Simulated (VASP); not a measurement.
# MnO2: X-ray absorption with a core hole, part 3 of 3

Aim: an X-ray absorption edge of MnO2 by the supercell core-hole method. The cell has space group P-3m1, a computed entry that need not be the common form of this compound. The start is a computed cell from the Materials Project.

VASP 6.6.1, plane waves and PAW; the level of theory is named at each step.

Still holding for the runs below: The magnetic state follows from one typed start and may not be the lowest.

So far: Starting point; Supercell without a hole; K edge, Wyckoff site Mn b, full hole.

## 3. K edge, Wyckoff site Mn b, full hole (continued)

Level of this step: supercell core-hole method, LDA, full hole, spin-polarised from a ferromagnetic start, DFT+U (Mn d 4 eV); plane waves and PAW (Mn_pv, Mn_pv, O) (VASP).

The imaginary dielectric function times 10^5 has structure finer than the step of the table below, so its rows give means over 5 eV, whole bins alone (the curve runs from 6423 to 6467 eV). Peaks (eV: height): xx 6448.6: 0.201, 6461.1: 0.0754; yy 6448.6: 0.201, 6461.1: 0.0749; zz 6445.6: 0.170, 6454.1: 0.0786, 6461.1: 0.101.

Smoothed further by a Gaussian, to a width of roughly 2 to 2.4 eV in all; heights scale with one over the cell volume; the energy axis is the program's own, and the fall at its high end is where NBANDS ends. Table of imaginary dielectric function times 10^5 by photon energy; means over each step:

```
photon energy (eV)       xx       yy       zz
              6430  0.00325  0.00375  0.00291
              6435  0.00258  0.00257  0.00530
              6440   0.0276   0.0277   0.0555
              6445   0.0927   0.0928    0.125
              6450    0.137    0.137   0.0547
              6455   0.0471   0.0470   0.0655
              6460   0.0606   0.0601   0.0782
```

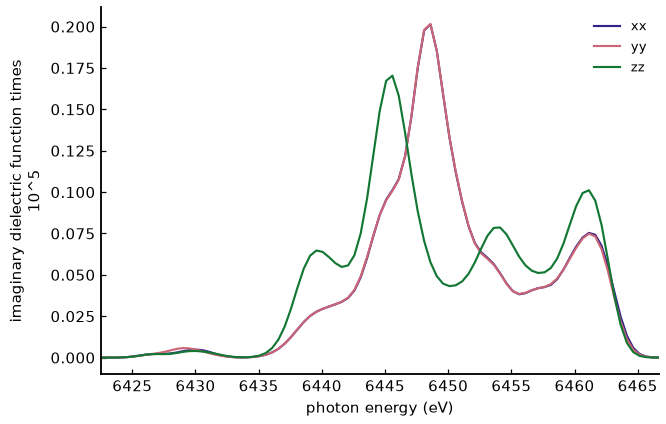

Imaginary dielectric function times 10^5 against photon energy.

The density residual rms(c) still stands over 0.03 at the last step, although the energy met EDIFF, so the numbers of this step are in doubt.

The smoothed xx curve reaches a tenth of its top at about 6438 eV.

## 4. K edge, Wyckoff site Mn b, no hole

This step: supercell core-hole method, LDA, no hole, spin-polarised from a ferromagnetic start, DFT+U (Mn d 4 eV); plane waves and PAW (Mn_pv, Mn_pv, O) (VASP 6.6.1).

With CLZ = 0 the final states feel no hole, which shows what the hole does. NBANDS covers the range above the edge.

INCAR reads:

```
SYSTEM = MnO2
PREC = Accurate
ENCUT = 400
EDIFF = 1E-06
NELM = 100
ISMEAR = 0
SIGMA = 0.05
LREAL = .FALSE.
ALGO = Normal
GGA = CA
NBANDS = 128
ISPIN = 2
MAGMOM = 4 4 4 4 0 0 0 0 0 0 0 0
LDAU = .TRUE.
LDAUTYPE = 2
LDAUL = 2 2 -1
LDAUU = 4 4 0
LDAUJ = 0 0 0
LDAUPRINT = 1
LASPH = .TRUE.
LMAXMIX = 4
LWAVE = .FALSE.
LCHARG = .FALSE.
KPAR = 4
ICORELEVEL = 2
CLNT = 1
CLN = 1
CLL = 0
CLZ = 0
CH_LSPEC = .TRUE.
CH_NEDOS = 1500
CH_SIGMA = 1
```

POSCAR reads:

```
MnO2
1.0
   -1.4282890902     -2.4738692722     -4.6013740589
    1.4282890902      2.4738692722     -4.6013740589
    5.7131563608      0.0000000000      0.0000000000
Mn Mn O
1 3 8
Direct
    0.2500000000      0.2500000000      0.0000000000
    0.7500000000      0.7500000000      0.0000000000
    0.2500000000      0.2500000000      0.5000000000
    0.7500000000      0.7500000000      0.5000000000
    0.8135203817      0.4801870484      0.8333333333
    0.3135203816      0.9801870484      0.8333333333
    0.8135203817      0.4801870484      0.3333333333
    0.3135203816      0.9801870484      0.3333333333
    0.1864796184      0.5198129516      0.1666666667
    0.6864796184      0.0198129517      0.1666666667
    0.1864796184      0.5198129516      0.6666666667
    0.6864796184      0.0198129517      0.6666666667
```

KPOINTS reads:

```
Automatic mesh
0
Gamma
4 4 3
0 0 0
```

PAW data sets: Mn_pv, Mn_pv and O (PBE family, release 64).

Launch:

```console
mpirun -np 8 vasp_std
```

The program printed:

```text
[banner, memory and clock lines left out]
running    8 mpi-ranks, on    1 nodes
 distrk:  each k-point on    2 cores,    4 groups
 distr:  one band on    1 cores,    2 groups

 POSCAR found type information on POSCAR MnMnO
 POSCAR found :  3 types and      12 ions
 [... a notice as in an earlier step ...]

 [... a notice as in an earlier step ...]

 LDA part: xc-table for (Slater(with rela. corr.)+CA(PZ))
 , standard interpolation
 [... a notice as in an earlier step ...]

 POSCAR, INCAR and KPOINTS ok, starting setup
 FFT: planning ... GRIDC
 FFT: planning ... GRID_SOFT
 FFT: planning ... GRID
 WAVECAR not read
 entering main loop
       N       E                     dE             d eps       ncg     rms          rms(c)
DAV:   1     0.103941181293E+04    0.10394E+04   -0.37003E+04 13576   0.781E+02
DAV:   2    -0.105343772725E+02   -0.10499E+04   -0.94623E+03 13312   0.267E+02
DAV:   3    -0.116449041692E+03   -0.10591E+03   -0.10107E+03 14816   0.965E+01
DAV:   4    -0.118381273596E+03   -0.19322E+01   -0.19264E+01 15000   0.131E+01
DAV:   5    -0.118393097470E+03   -0.11824E-01   -0.11821E-01 16160   0.985E-01    0.625E+01
DAV:   6    -0.104690793606E+03    0.13702E+02   -0.29288E+01 16568   0.558E+01    0.578E+01
DAV:   7    -0.956617360872E+02    0.90291E+01   -0.24089E+01 15360   0.425E+01    0.267E+01
DAV:   8    -0.936236362841E+02    0.20381E+01   -0.20619E+00 15944   0.956E+00    0.106E+01
DAV:   9    -0.937189218861E+02   -0.95286E-01   -0.31026E-01 15952   0.541E+00    0.533E+00
DAV:  10    -0.936474592765E+02    0.71463E-01   -0.50559E-01 14664   0.352E+00    0.147E+00
DAV:  11    -0.936498847703E+02   -0.24255E-02   -0.17410E-02 15344   0.604E-01    0.672E-01
DAV:  12    -0.936517119345E+02   -0.18272E-02   -0.36326E-03 14976   0.170E-01    0.389E-01
DAV:  13    -0.936517514169E+02   -0.39482E-04   -0.44780E-04 16104   0.134E-01    0.965E-02
DAV:  14    -0.936518083596E+02   -0.56943E-04   -0.80180E-05 15104   0.476E-02    0.408E-02
DAV:  15    -0.936518219850E+02   -0.13625E-04   -0.34780E-05 14888   0.213E-02    0.179E-02
DAV:  16    -0.936518229717E+02   -0.98667E-06   -0.14813E-06 14248   0.114E-02
   1 F= -.93651823E+02 E0= -.93651823E+02  d E =-.516253E-19  mag=    12.0002
 Starting Core_Hole_Spec
 Ending Core_Hole_Spec
```

Elapsed: 88 s, on 8 MPI ranks of Intel Xeon Platinum 8559C (Emerald Rapids), shared host; peak memory 2.5 GiB.

OUTCAR, selected parts (step 4):

```text
 Found     26 irreducible k-points:

   NELECT =     100.0000    total number of electrons

atom =   1  type =  1  l = 2

 onsite density matrix

spin component  1

  0.7924  0.0000 -0.0000  0.2029 -0.0000
  0.0000  0.7222 -0.0000 -0.0000  0.2030
 -0.0000 -0.0000  0.9619  0.0000  0.0000
  0.2029 -0.0000  0.0000  0.7222  0.0000
 -0.0000  0.2030  0.0000  0.0000  0.7923

spin component  2

  0.2050 -0.0000 -0.0000 -0.1193 -0.0000
 -0.0000  0.2241  0.0000 -0.0000 -0.1193
 -0.0000  0.0000  0.0913 -0.0000  0.0000
 -0.1193 -0.0000 -0.0000  0.2242 -0.0000
 -0.0000 -0.1193  0.0000 -0.0000  0.2050

 occupancies and eigenvectors

  o =  0.0913  v =  0.0000  0.0000  0.0000  0.0000  0.0000 -0.0017  0.0009 -1.0000 -0.0016  0.0010      0.0000  0.0000  0.0000  0.0000  0.0000  0.0000  0.0000  0.0000  0.0000  0.0000
  o =  0.0949  v =  0.0000  0.0000  0.0000  0.0000  0.0000  0.3674  0.5874  0.0000  0.3391  0.6364      0.0000  0.0000  0.0000  0.0000  0.0000  0.0000  0.0000  0.0000  0.0000  0.0000
  o =  0.0950  v =  0.0000  0.0000  0.0000  0.0000  0.0000  0.6365 -0.3391 -0.0027  0.5873 -0.3675      0.0000  0.0000  0.0000  0.0000  0.0000  0.0000  0.0000  0.0000  0.0000  0.0000
  o =  0.3342  v =  0.0000  0.0000  0.0000  0.0000  0.0000  0.3391 -0.6364  0.0000 -0.3674  0.5874      0.0000  0.0000  0.0000  0.0000  0.0000  0.0000  0.0000  0.0000  0.0000  0.0000
  o =  0.3342  v =  0.0000  0.0000  0.0000  0.0000  0.0000 -0.5873 -0.3675 -0.0000  0.6365  0.3391      0.0000  0.0000  0.0000  0.0000  0.0000  0.0000  0.0000  0.0000  0.0000  0.0000
  o =  0.5513  v =  0.3221 -0.6624 -0.0000 -0.3825  0.5578  0.0000  0.0000  0.0000  0.0000  0.0000      0.0000  0.0000  0.0000  0.0000  0.0000  0.0000  0.0000  0.0000  0.0000  0.0000
  o =  0.5514  v = -0.5578 -0.3825 -0.0001  0.6625  0.3220  0.0000  0.0000  0.0000  0.0000  0.0000      0.0000  0.0000  0.0000  0.0000  0.0000  0.0000  0.0000  0.0000  0.0000  0.0000
  o =  0.9619  v = -0.0010  0.0005 -1.0000 -0.0009  0.0006  0.0000  0.0000  0.0000  0.0000  0.0000      0.0000  0.0000  0.0000  0.0000  0.0000  0.0000  0.0000  0.0000  0.0000  0.0000
  o =  0.9632  v =  0.3825  0.5578  0.0000  0.3221  0.6624  0.0000  0.0000  0.0000  0.0000  0.0000      0.0000  0.0000  0.0000  0.0000  0.0000  0.0000  0.0000  0.0000  0.0000  0.0000
  o =  0.9632  v =  0.6625 -0.3220 -0.0015  0.5578 -0.3825  0.0000  0.0000  0.0000  0.0000  0.0000      0.0000  0.0000  0.0000  0.0000  0.0000  0.0000  0.0000  0.0000  0.0000  0.0000

atom =   2  type =  2  l = 2

 onsite density matrix

spin component  1

  0.7924  0.0000 -0.0000  0.2029 -0.0000
  0.0000  0.7222 -0.0000 -0.0000  0.2029
 -0.0000 -0.0000  0.9619  0.0000  0.0000
  0.2029 -0.0000  0.0000  0.7222  0.0000
 -0.0000  0.2029  0.0000  0.0000  0.7923

spin component  2

  0.2050 -0.0000 -0.0000 -0.1192 -0.0000
 -0.0000  0.2241  0.0000 -0.0000 -0.1193
 -0.0000  0.0000  0.0913 -0.0000  0.0000
 -0.1192 -0.0000 -0.0000  0.2242 -0.0000
 -0.0000 -0.1193  0.0000 -0.0000  0.2050

 occupancies and eigenvectors

  o =  0.0913  v =  0.0000  0.0000  0.0000  0.0000  0.0000 -0.0016  0.0009 -1.0000 -0.0015  0.0009      0.0000  0.0000  0.0000  0.0000  0.0000  0.0000  0.0000  0.0000  0.0000  0.0000
  o =  0.0949  v =  0.0000  0.0000  0.0000  0.0000  0.0000  0.3674  0.5874  0.0000  0.3391  0.6364      0.0000  0.0000  0.0000  0.0000  0.0000  0.0000  0.0000  0.0000  0.0000  0.0000
  o =  0.0950  v =  0.0000  0.0000  0.0000  0.0000  0.0000  0.6365 -0.3391 -0.0026  0.5873 -0.3675      0.0000  0.0000  0.0000  0.0000  0.0000  0.0000  0.0000  0.0000  0.0000  0.0000
  o =  0.3342  v =  0.0000  0.0000  0.0000  0.0000  0.0000  0.3391 -0.6364  0.0000 -0.3674  0.5874      0.0000  0.0000  0.0000  0.0000  0.0000  0.0000  0.0000  0.0000  0.0000  0.0000
  o =  0.3342  v =  0.0000  0.0000  0.0000  0.0000  0.0000 -0.5873 -0.3675 -0.0000  0.6365  0.3391      0.0000  0.0000  0.0000  0.0000  0.0000  0.0000  0.0000  0.0000  0.0000  0.0000
  o =  0.5513  v =  0.3221 -0.6624 -0.0000 -0.3825  0.5578  0.0000  0.0000  0.0000  0.0000  0.0000      0.0000  0.0000  0.0000  0.0000  0.0000  0.0000  0.0000  0.0000  0.0000  0.0000
  o =  0.5514  v = -0.5578 -0.3825 -0.0001  0.6625  0.3220  0.0000  0.0000  0.0000  0.0000  0.0000      0.0000  0.0000  0.0000  0.0000  0.0000  0.0000  0.0000  0.0000  0.0000  0.0000
  o =  0.9619  v = -0.0012  0.0006 -1.0000 -0.0011  0.0007  0.0000  0.0000  0.0000  0.0000  0.0000      0.0000  0.0000  0.0000  0.0000  0.0000  0.0000  0.0000  0.0000  0.0000  0.0000
  o =  0.9632  v =  0.3825  0.5578  0.0000  0.3221  0.6624  0.0000  0.0000  0.0000  0.0000  0.0000      0.0000  0.0000  0.0000  0.0000  0.0000  0.0000  0.0000  0.0000  0.0000  0.0000
  o =  0.9632  v =  0.6625 -0.3220 -0.0018  0.5578 -0.3825  0.0000  0.0000  0.0000  0.0000  0.0000      0.0000  0.0000  0.0000  0.0000  0.0000  0.0000  0.0000  0.0000  0.0000  0.0000

atom =   3  type =  2  l = 2

 onsite density matrix

spin component  1

spin component  2

 occupancies and eigenvectors

  o =  0.0913  v =  0.0000  0.0000  0.0000  0.0000  0.0000 -0.0017  0.0010 -1.0000 -0.0016  0.0010      0.0000  0.0000  0.0000  0.0000  0.0000  0.0000  0.0000  0.0000  0.0000  0.0000
  o =  0.0949  v =  0.0000  0.0000  0.0000  0.0000  0.0000  0.3668  0.5877  0.0001  0.3385  0.6368      0.0000  0.0000  0.0000  0.0000  0.0000  0.0000  0.0000  0.0000  0.0000  0.0000
[...]
o =  0.9632  v =  0.6495 -0.3402 -0.0016  0.5469 -0.4041  0.0000  0.0000  0.0000  0.0000  0.0000      0.0000  0.0000  0.0000  0.0000  0.0000  0.0000  0.0000  0.0000  0.0000  0.0000

atom =   4  type =  2  l = 2

 onsite density matrix

spin component  1

spin component  2

 occupancies and eigenvectors

  o =  0.0913  v =  0.0000  0.0000  0.0000  0.0000  0.0000 -0.0017  0.0009 -1.0000 -0.0016  0.0009      0.0000  0.0000  0.0000  0.0000  0.0000  0.0000  0.0000  0.0000  0.0000  0.0000
  o =  0.0949  v =  0.0000  0.0000  0.0000  0.0000  0.0000  0.3681  0.5870 -0.0001  0.3397  0.6360      0.0000  0.0000  0.0000  0.0000  0.0000  0.0000  0.0000  0.0000  0.0000  0.0000
  o =  0.0950  v =  0.0000  0.0000  0.0000  0.0000  0.0000  0.6361 -0.3397 -0.0027  0.5869 -0.3681      0.0000  0.0000  0.0000  0.0000  0.0000  0.0000  0.0000  0.0000  0.0000  0.0000
  o =  0.3342  v =  0.0000  0.0000  0.0000  0.0000  0.0000  0.3449 -0.6327 -0.0000 -0.3737  0.5840      0.0000  0.0000  0.0000  0.0000  0.0000  0.0000  0.0000  0.0000  0.0000  0.0000
  o =  0.3342  v =  0.0000  0.0000  0.0000  0.0000  0.0000 -0.5839 -0.3738 -0.0000  0.6328  0.3449      0.0000  0.0000  0.0000  0.0000  0.0000  0.0000  0.0000  0.0000  0.0000  0.0000
  o =  0.5513  v =  0.3193 -0.6643 -0.0000 -0.3792  0.5594  0.0000  0.0000  0.0000  0.0000  0.0000      0.0000  0.0000  0.0000  0.0000  0.0000  0.0000  0.0000  0.0000  0.0000  0.0000
  o =  0.5514  v = -0.5594 -0.3792 -0.0001  0.6644  0.3193  0.0000  0.0000  0.0000  0.0000  0.0000      0.0000  0.0000  0.0000  0.0000  0.0000  0.0000  0.0000  0.0000  0.0000  0.0000
  o =  0.9619  v = -0.0009  0.0007 -1.0000 -0.0008  0.0008  0.0000  0.0000  0.0000  0.0000  0.0000      0.0000  0.0000  0.0000  0.0000  0.0000  0.0000  0.0000  0.0000  0.0000  0.0000
  o =  0.9632  v =  0.3605  0.5681  0.0003  0.3036  0.6746  0.0000  0.0000  0.0000  0.0000  0.0000      0.0000  0.0000  0.0000  0.0000  0.0000  0.0000  0.0000  0.0000  0.0000  0.0000
  o =  0.9632  v =  0.6747 -0.3035 -0.0016  0.5681 -0.3605  0.0000  0.0000  0.0000  0.0000  0.0000      0.0000  0.0000  0.0000  0.0000  0.0000  0.0000  0.0000  0.0000  0.0000  0.0000

 the core state eigenenergies are
   1-  1s  -6421.2184  2s   -736.2945  2p   -622.5106  3s    -77.1956
   2-  1s  -6421.2178  2s   -736.2939  2p   -622.5100  3s    -77.1952
   3-  1s  -6421.2179  2s   -736.2940  2p   -622.5102  3s    -77.1953
   4-  1s  -6421.2179  2s   -736.2940  2p   -622.5102  3s    -77.1953
   5-  1s   -502.9216
   6-  1s   -502.9216
   7-  1s   -502.9216
   8-  1s   -502.9215
   9-  1s   -502.9216
  10-  1s   -502.9216
  11-  1s   -502.9215
  12-  1s   -502.9216

 E-fermi :   2.5429

 spin component 1
 k-point     1 :       0.0000    0.0000    0.0000
  band No.  band energies     occupation
    ...
     52       1.2612      1.00000
     53       1.5027      1.00000
     54       1.6014      1.00000
     55       1.6015      1.00000
     56       1.8995      1.00000
     57       4.7244      0.00000
     58       4.7555      0.00000
     59       4.7555      0.00000
     60       5.3103      0.00000
     61       5.3104      0.00000
    ...

 k-point     2 :       0.2500   -0.0000    0.0000
  band No.  band energies     occupation
    ...
     52       1.5608      1.00000
     53       1.5803      1.00000
     54       1.6605      1.00000
     55       1.7623      1.00000
     56       2.1484      1.00000
     57       4.3237      0.00000
     58       4.5823      0.00000
     59       4.7902      0.00000
     60       5.0273      0.00000
     61       5.0751      0.00000
    ...

 k-point     3 :       0.5000   -0.0000    0.0000
  band No.  band energies     occupation
    ...
     52       1.5492      1.00000
     53       1.7365      1.00000
     54       1.7365      1.00000
     55       2.1930      1.00000
     56       2.1930      1.00000
     57       4.1561      0.00000
     58       4.1562      0.00000
     59       4.5898      0.00000
     60       4.5899      0.00000
     61       4.8295      0.00000
    ...

 k-point     4 :      -0.0000    0.2500    0.0000
  band No.  band energies     occupation
    ...
     52       1.3840      1.00000
     53       1.5269      1.00000
     54       1.5451      1.00000
     55       1.6265      1.00000
     56       2.1397      1.00000
     57       4.6231      0.00000
     58       4.6520      0.00000
     59       4.7429      0.00000
     60       5.0369      0.00000
     61       5.0548      0.00000
    ...

  Total       -7.9570071     -7.9410162     -8.6905143      0.0138485     -0.0003675      0.0006365
  in kB      -98.0144109    -97.8174349   -107.0497523      0.1705862     -0.0045265      0.0078398
  external PRESSURE =    -100.9605327 kB  Pullay stress =       0.0000000 kB

 POSITION                                       TOTAL-FORCE (eV/Angst)
 -----------------------------------------------------------------------------------
      0.00000      0.00000     -2.30069         0.000000     -0.000000      0.000000
      0.00000      0.00000     -6.90206         0.000000      0.000000      0.000000
      2.85658      0.00000     -2.30069         0.000000     -0.000000      0.000000
      2.85658      0.00000     -6.90206         0.000000     -0.000000      0.000000
      4.28487     -0.82462     -5.95283        -0.000702      0.000327     -0.205689
      5.71316      1.64925     -5.95283        -0.000634      0.000445     -0.205689
      1.42829     -0.82462     -5.95283        -0.000659      0.000380     -0.205725
      2.85658      1.64925     -5.95283        -0.000730      0.000422     -0.205684
      1.42829      0.82462     -3.24992         0.000634     -0.000445      0.205689
      0.00000     -1.64925     -3.24992         0.000702     -0.000327      0.205689
      4.28487      0.82462     -3.24992         0.000730     -0.000422      0.205684
      2.85658     -1.64925     -3.24992         0.000659     -0.000380      0.205725
 -----------------------------------------------------------------------------------
    total drift:                                0.000000      0.000000      0.000002

  FREE ENERGIE OF THE ION-ELECTRON SYSTEM (eV)
  ---------------------------------------------------
  free  energy   TOTEN  =       -93.6518229717 eV

  energy  without entropy=      -93.6518229717  energy(sigma->0) =      -93.65182297

[... 9 parts as in an earlier step ...]

[... 8 further parts left out ...]
```

Numbers from this step:

* free energy (TOTEN): -93.6518 eV
* Fermi energy: 2.543 eV
* pressure: -10.10 GPa
* moment of the cell, from the last line of the log: 12.00 μB

The imaginary dielectric function times 10^5 has structure finer than the step of the table below, so its rows give means over 5 eV, whole bins alone (the curve runs from 6425 to 6470 eV). Peaks (eV: height): xx 6448.9: 0.227, 6461.4: 0.0900; zz 6445.4: 0.194, 6453.9: 0.0945, 6460.9: 0.119.

Smoothed further by a Gaussian, to a width of roughly 2 to 2.4 eV in all; heights scale with one over the cell volume; the energy axis is the program's own, and the fall at its high end is where NBANDS ends. Table of imaginary dielectric function times 10^5 by photon energy; means over each step:

```
photon energy (eV)       xx       zz
              6430  0.00369  0.00374
              6435  0.00313  0.00633
              6440   0.0341   0.0683
              6445    0.103    0.146
              6450    0.168   0.0682
              6455   0.0605   0.0802
              6460   0.0725   0.0945
              6465   0.0136   0.0159
```

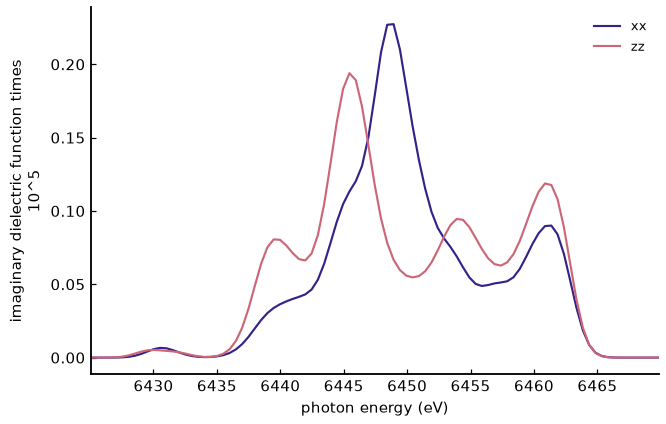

Imaginary dielectric function times 10^5, plotted against photon energy.

The smoothed xx curve reaches a tenth of its top at about 6438 eV.

## 5. Summary

This step: supercell core-hole method, LDA; plane waves and PAW (VASP 6.6.1).

This step runs nothing: it gathers the runs above.

Core-hole runs:

```
site       hole  cost (core minutes)
Mn b  full hole                58.68
Mn b    no hole                11.73
```

## 6. Outcome

```
K edge of Mn b, full hole : xx reaches a tenth of its top at 6438.4 eV on the program's axis; share within the next 5 eV of the next 20 eV: 11 %
K edge of Mn b, no hole   : xx reaches a tenth of its top at 6438.2 eV on the program's axis; share within the next 5 eV of the next 20 eV: 11 %
```

In words: The Mn K edge, for light polarised along x, reaches a tenth of its top at 6438.4 eV on the program's axis. That mark passes over any weaker pre-edge, and only dipole transitions enter. With the full hole the cell's moment goes from 12.0 to 6.0 μB, so that run has left the magnetic state of the cell without a hole, and differences of the spectra hold that change too. In the charged run (full hole) weight just under or at the onset may be a state bound to the hole or the highest filled band counted as a final state; this wasn't checked, so onset and share of that run are in doubt. In the run with full hole the energy met EDIFF while the density residual rms(c) still stood over 0.03, so that run isn't self-consistent and its spectrum, moment and gap are in doubt. With the full hole the gap of the cell closes. Share of the first 20 eV of absorption that lies within 5 eV of the onset: 11 % with no hole and 11 % with full hole. Measured from each run's own onset, the share hardly changes. One site of the element was run (Wyckoff letter b). With 12 atoms and a 4×4×3 mesh the peak shapes still carry the imprint of the mesh, and the holes are close enough to feel one another. The fall at the high end is where NBANDS ends. The other core electrons stay frozen, so neither the program's energy axis nor the change of TOTEN is an excitation energy; spectra are aligned at the onset when set beside measurement. The given cell is kept, although it stands at -10.3 GPa at LDA and ENCUT = 400 eV, which holds the mismatch of the given cell with this functional and any basis-set error. The atoms weren't relaxed and carry forces of up to 0.21 eV/Å at LDA in the cell without a hole, so the numbers belong to the given coordinates, and a relaxation would change them. All of it rests on one ferromagnetic start, which may not be the order of the real compound, and on the typed U. Not tabulated here, as repeats of values shown or as unfit to read for their mesh, reference level or band range: gaps (K edge, supercell without a hole); pressures of a box with vacuum or a charge (K edge); core levels (K edge).

[Lines on the potential files, build, host, timing and source positions are cut from VASP's logs without a mark.]

[Logs are printed without paths, hosts, clocks, repeated set-up lines and the standing remarks that a program may print on its own settings, such as how far it seeks lower states.]

[Hosts, paths, dates, database ids (printed as entryN), source tags and the programs' standing remarks are cut or masked in the printed files.]
